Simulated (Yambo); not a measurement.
# BN (P6_3mc) in Yambo: a series of runs

One crystal, BN, is run at these levels: PBEsol; tasks: optical spectrum.

Program: Yambo 5.3.0. These are calculated values, not measurements. Logs are shortened: lines on timing, memory, paths and dates and some standing lists are left out, and cuts for length are marked.

**1. The structure**

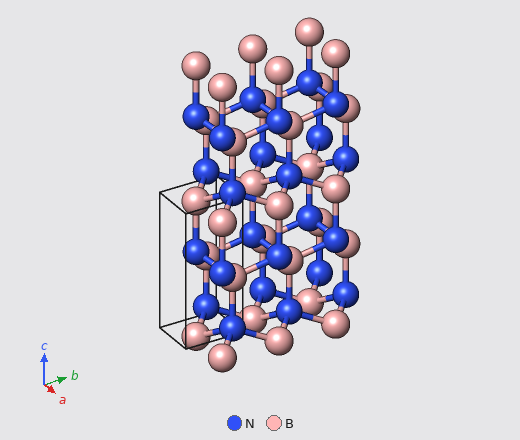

The structure, seen slightly off an axis (nitrogen blue, boron pink).

Measurements of this composition are mostly on another form, of space group No. 194.

**2. Optical spectrum, PBEsol**

Contents of optics5.in:

```
optics
chi
Chimod= "HARTREE"
% BndsRnXd
 1 | 48 |
%
NGsBlkXd= 4 Ry
% LongDrXd
 0 | 1 | 0 |
%
% QpntsRXd
 1 | 1 |
%
% EnRngeXd
 0 | 20 | eV
%
% DmRngeXd
 0.1 | 0.1 | eV
%
ETStpsXd= 300
% XfnQP_E
 1.88 | 1.0 | 1.0 |
%
```

Contents of scf.in:

```
&CONTROL
  calculation = 'scf'
  prefix = 'pwscf'
  outdir = './tmp'
  pseudo_dir = './pseudo'
/
&SYSTEM
  ibrav = 0
  nat = 4
  ntyp = 2
  ecutwfc = 84
  nbnd = 14
  occupations = 'smearing'
  smearing = 'fd'
  degauss = 0.00367493
  force_symmorphic = .true.
/
&ELECTRONS
  conv_thr = 8d-10
  electron_maxstep = 120
  mixing_beta = 0.5
/
ATOMIC_SPECIES
N     14.0070 N.upf
B     10.8100 B.upf
CELL_PARAMETERS bohr
   4.8262463860    0.0000000000    0.0000000000
  -2.4131231931    4.1796519752    0.0000000000
   0.0000000000    0.0000000000    7.9875983185
ATOMIC_POSITIONS bohr
N     -0.0000000003    2.7864346503    1.0006543669
N      2.4131231932    1.3932173249    4.9944535262
B     -0.0000000003    2.7864346503    3.9915945821
B      2.4131231932    1.3932173249    7.9853937414
K_POINTS automatic
12 12 6 0 0 0
```

Contents of nscf.in:

```
&CONTROL
  calculation = 'nscf'
  prefix = 'pwscf'
  outdir = './tmp'
  pseudo_dir = './pseudo'
/
&SYSTEM
  ibrav = 0
  nat = 4
  ntyp = 2
  ecutwfc = 84
  nbnd = 108
  occupations = 'fixed'
  force_symmorphic = .true.
/
&ELECTRONS
  conv_thr = 1d-08
  diago_full_acc = .true.
  diago_thr_init = 1d-06
/
ATOMIC_SPECIES
N     14.0070 N.upf
B     10.8100 B.upf
CELL_PARAMETERS bohr
   4.8262463860    0.0000000000    0.0000000000
  -2.4131231931    4.1796519752    0.0000000000
   0.0000000000    0.0000000000    7.9875983185
ATOMIC_POSITIONS bohr
N     -0.0000000003    2.7864346503    1.0006543669
N      2.4131231932    1.3932173249    4.9944535262
B     -0.0000000003    2.7864346503    3.9915945821
B      2.4131231932    1.3932173249    7.9853937414
K_POINTS automatic
6 6 4 0 0 0
```

Potentials or basis: PseudoDojo 0.4.1 SR PBEsol standard.

On the command line:

```
$ OMP_NUM_THREADS=1 pw.x -in scf.in > scf.out
$ OMP_NUM_THREADS=1 pw.x -in nscf.in > nscf.out
$ cd tmp/pwscf.save; p2y; mv SAVE ../..; cd ../..
$ OMP_NUM_THREADS=1 yambo
$ OMP_NUM_THREADS=1 yambo -F optics5.in -J optics5 -C optics5_out
```

Yambo's report:

```text
[... sections 02.01 to 02.04 as in the set-up run ...]

  [02.05] Energies & Occupations
  ==============================

  [X] === General ===
  [X] Electronic Temperature                        :  0.000000  0.000000 [eV K]
  [X] Bosonic    Temperature                        :  0.000000  0.000000 [eV K]
  [X] Finite Temperature mode                       : no
  [X] El. density                                   :  0.67012E+24 [cm-3]
  [X] Fermi Level                                   :  11.11635 [eV]

  [X] === Gaps and Widths ===
  [X] Conduction Band Min                           :  5.035924 [eV]
  [X] Valence Band Max                              :  0.000000 [eV]
  [X] Filled Bands                                  :   8
  [X] Empty Bands                                   :    9  108
  [X] Direct Gap                                    :  8.210492 [eV]
  [X] Direct Gap localized at k                     :   4
  [X] Indirect Gap                                  :  5.035924 [eV]
  [X] Indirect Gap between kpts                     :   1  19
  [X] Last valence band width                       :  5.410736 [eV]
  [X] 1st conduction band width                     :  4.358526 [eV]

 [03] Transferred momenta grid and indexing
 ==========================================

 IBZ Q-points                                      :  24
 BZ  Q-points                                      :  144

 K/Q-points units:
 rlu = crystal or reduced units; cc = cartesian coordinates; iku = interal k-units

 Q [ 1]         [rlu]:  0.000000  0.000000  0.000000
 Q [ 2]         [rlu]:  0.000000  0.000000  0.250000
 Q [ 3]         [rlu]:  0.000000  0.000000 -0.500000
 Q [ 4]         [rlu]: -0.23004E-17  0.16667       0.0000
 Q [ 5]         [rlu]: -0.23004E-17  0.16667      0.25000
 Q [ 6]         [rlu]: -0.23004E-17  0.16667     -0.50000
 Q [ 7]         [rlu]: -0.46007E-17  0.33333       0.0000
 Q [ 8]         [rlu]: -0.46007E-17  0.33333      0.25000
 Q [ 9]         [rlu]: -0.46007E-17  0.33333     -0.50000
 Q [10]         [rlu]:  0.69011E-17 -0.50000       0.0000
 Q [11]         [rlu]:  0.69011E-17 -0.50000      0.25000
 Q [12]         [rlu]:  0.69011E-17 -0.50000     -0.50000
 Q [13]         [rlu]:  0.166667  0.166667  0.000000
 Q [14]         [rlu]:  0.166667  0.166667  0.250000
 Q [15]         [rlu]:  0.166667  0.166667 -0.500000
 Q [16]         [rlu]:  0.166667  0.333333  0.000000
 Q [17]         [rlu]:  0.166667  0.333333  0.250000
 Q [18]         [rlu]:  0.166667  0.333333 -0.500000
 Q [19]         [rlu]:  0.333333  0.333333  0.000000
 Q [20]         [rlu]:  0.333333  0.333333  0.250000
 Q [21]         [rlu]:  0.333333  0.333333 -0.500000
 Q [22]         [rlu]:  0.23004E-17 -0.16667      0.25000
 Q [23]         [rlu]:  0.46007E-17 -0.33333      0.25000
 Q [24]         [rlu]: -0.166667 -0.333333  0.250000

 [WARNING] [Xd] User bands 1-48 break level degeneracy

 [04] External/Internal QP corrections
 =====================================

 [QP_apply] Action to be applied: USER defined scissor

  [04.01]  QP corrections report
  ==============================

  [X+QP] === General ===
  [X+QP] Electronic Temperature                     :  0.000000  0.000000 [eV K]
  [X+QP] Bosonic    Temperature                     :  0.000000  0.000000 [eV K]
  [X+QP] Finite Temperature mode                    : no
  [X+QP] El. density                                :  0.67012E+24 [cm-3]
  [X+QP] Fermi Level                                :  0.000000 [eV]

  [X+QP] === Gaps and Widths ===
  [X+QP] Conduction Band Min                        :  6.915924 [eV]
  [X+QP] Valence Band Max                           :  0.000000 [eV]
  [X+QP] Filled Bands                               :   8
  [X+QP] Empty Bands                                :    9  108
  [X+QP] Direct Gap                                 :  10.09049 [eV]
  [X+QP] Direct Gap localized at k                  :   4
  [X+QP] Indirect Gap                               :  6.915924 [eV]
  [X+QP] Indirect Gap between kpts                  :   1  19
  [X+QP] Last valence band width                    :  5.410736 [eV]
  [X+QP] 1st conduction band width                  :  4.358526 [eV]

  [coarse-grid] Minimum Bare Gap        [ev]:  5.035924
  [coarse-grid] Minimum Gap Correction  [ev]:  1.880000

  Eqp @ K [ 1]
   -20.2998     -16.1419     -10.9160     -2.10877     -2.10877    -0.279232    -0.473369E-8   0.00000
   10.21705  10.21705  10.39512  11.30005  12.44540  13.71257  13.71257  17.78863
  Eqp @ K [ 2]
  -19.92823 -17.24663  -9.15599  -2.12502  -1.85015  -1.85015  -0.37402  -0.37402
   10.65037  10.65037  11.02133  11.29263  12.99067  13.06396  13.06396  16.87676
  Eqp @ K [ 3]
  -18.84784 -18.84784  -5.71007  -5.71006  -1.16737  -1.16737  -1.16737  -1.16737
   11.27445  11.27445  11.75831  11.75831  11.75831  11.75831  14.88035  14.88035
  Eqp @ K [ 4]
  -19.70090 -15.69386 -10.32231  -4.46354  -3.05466  -1.98322  -0.87213  -0.58671
    9.50378  11.04330  11.22820  12.63477  13.56664  14.66047  15.27441  16.95784
  Eqp @ K [ 5]
  -19.33649 -16.73369  -8.69758  -4.14479  -2.94145  -2.76395  -1.71267  -1.04537
    9.55964  11.23381  11.81949  12.49200  13.42245  14.61181  14.61671  16.78465
  Eqp @ K [ 6]
  -18.28075 -18.28075  -5.61357  -5.61357  -3.16579  -3.16579  -1.98352  -1.98352
   10.50313  10.50314  12.73809  12.73809  13.18313  13.18314  15.64433  15.64433
  Eqp @ K [ 7]
  -18.00436 -14.73441  -8.68261  -8.18377  -5.50842  -4.42142  -2.63792  -1.64356
    8.74299  10.60435  12.29341  13.23723  13.69507  16.93239  17.49379  18.12848
[... 34 lines left out ...]
  -14.98640 -14.98640  -9.24215  -7.17841  -7.17841  -5.43727  -5.41074  -5.41074
    6.91592  15.22359  15.22360  15.52259  16.13574  16.13574  16.84601  16.84602
  Eqp @ K [20]
  -14.91285 -14.91285  -8.84747  -8.20012  -8.20012  -6.26215  -4.04370  -4.04369
    8.48196  12.68329  12.68329  14.75581  16.15945  16.15945  18.07505  18.07505
  Eqp @ K [21]
  -14.83444 -14.83444  -8.80860  -8.80860  -7.73932  -7.73932  -3.02840  -3.02839
   11.10360  11.10361  11.88380  11.88380  16.17808  16.17808  18.37185  18.37186
  Eqp @ K [22]
  -19.33649 -16.73369  -8.69758  -4.14479  -2.94145  -2.76395  -1.71267  -1.04537
    9.55964  11.23381  11.81949  12.49200  13.42245  14.61181  14.61671  16.78465
  Eqp @ K [23]
  -17.67397 -15.46789  -8.71871  -6.81410  -6.20558  -4.10318  -2.51737  -2.17632
    8.53526   9.83603  12.42596  13.24224  14.64720  15.65753  17.31170  18.02356
  Eqp @ K [24]
  -16.27724 -14.80869  -9.35775  -7.99398  -6.40109  -5.32685  -4.20239  -3.02411
    9.12960  10.96352  12.15722  13.88424  14.60407  16.36780  17.54177  18.32066

 [05] Dipoles
 ============

  [05.01] Setup: observables and procedures
  =========================================

  [WF-Oscillators/G space/Transverse up loader] Normalization (few states)  min/max  :  0.37054E-16   1.0000

  [WR./optics5//ndb.dipoles]------------------------------------------------------
   Brillouin Zone Q/K grids (IBZ/BZ)                :   24  144   24  144
   RL vectors                                       :  2779 [WF]
   Fragmentation                                    : yes
   Electronic Temperature                           :  0.000000 [K]
   Bosonic    Temperature                           :  0.000000 [K]
   DIP band range                                   :    1   48
   DIP band range limits                            :   8   9
   DIP e/h energy range                             : -1.000000 -1.000000 [eV]
   RL vectors in the sum                            :  2779
   [r,Vnl] included                                 : yes
   Bands ordered                                    : yes
   Direct v evaluation                              : no
   Approach used                                    : G-space v
   Dipoles computed                                 : R V P [G-space]
   Wavefunctions                                    : Perdew, Burke & Ernzerhof SOL(X)+Perdew, Burke & Ernzerhof SOL(C)

  [WARNING] [r,Vnl^pseudo] included in position and velocity dipoles.

  [WARNING] In case H contains other non local terms, these are neglected

 [06] Optics
 ===========

 [X-CG] R(p) Tot o/o(of R):    4259   46080     100
```

Wall time 75 s (1 thread of Arm Neoverse V2, shared host); peak memory 0.34 GiB.

What came out:

```yaml
Band_gap_on_the_k_mesh_mean-field_start: 5.04 eV, indirect (least direct gap 8.21 eV)
Electronic_dielectric_constant_along_the_field: 4.11
Electronic_dielectric_constant_along_the_field_independent_particles: 4.28
```

Dielectric function (along the field direction of the input):
```tsv
energy (eV)	real part	imaginary part
0.27	4.11	0.02
0.74	4.12	0.02
1.27	4.14	0.02
1.74	4.16	0.02
2.27	4.19	0.02
2.74	4.23	0.02
3.28	4.28	0.02
3.75	4.34	0.03
4.28	4.42	0.03
4.82	4.51	0.03
5.28	4.61	0.03
5.82	4.74	0.04
6.29	4.87	0.04
6.82	5.06	0.05
7.29	5.25	0.05
7.83	5.52	0.06
8.36	5.86	0.08
8.83	6.24	0.10
9.36	6.82	0.14
9.83	7.56	0.21
10.37	8.87	0.76
10.84	9.77	1.02
11.37	10.70	2.80
11.84	17.46	4.91
12.37	6.49	22.79
12.91	1.84	8.97
13.38	-3.28	12.44
13.91	0.27	5.63
14.38	1.10	4.19
14.92	2.07	6.07
15.38	1.92	8.48
15.92	-1.28	8.08
16.45	-1.68	5.71
16.92	-1.86	5.95
17.46	-3.23	5.83
17.93	-1.65	4.06
18.46	-1.91	4.56
18.93	-4.02	3.86
19.46	-2.83	2.15
20.00	-1.61	1.67
```

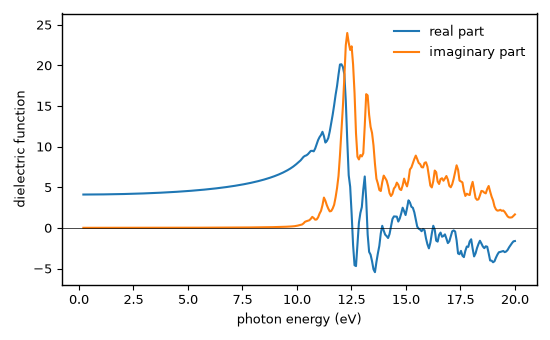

The dielectric function.

Caveat: the k mesh is coarse (spacing up to 0.47 Å⁻¹), so the values aren't converged; the scissor is the correction of the direct gap in an earlier G0W0 run on the same states; spectra need much finer meshes, so this one isn't converged; these spectra lack excitons. A k mesh can miss the band edges.

[end of part 1 of 3]
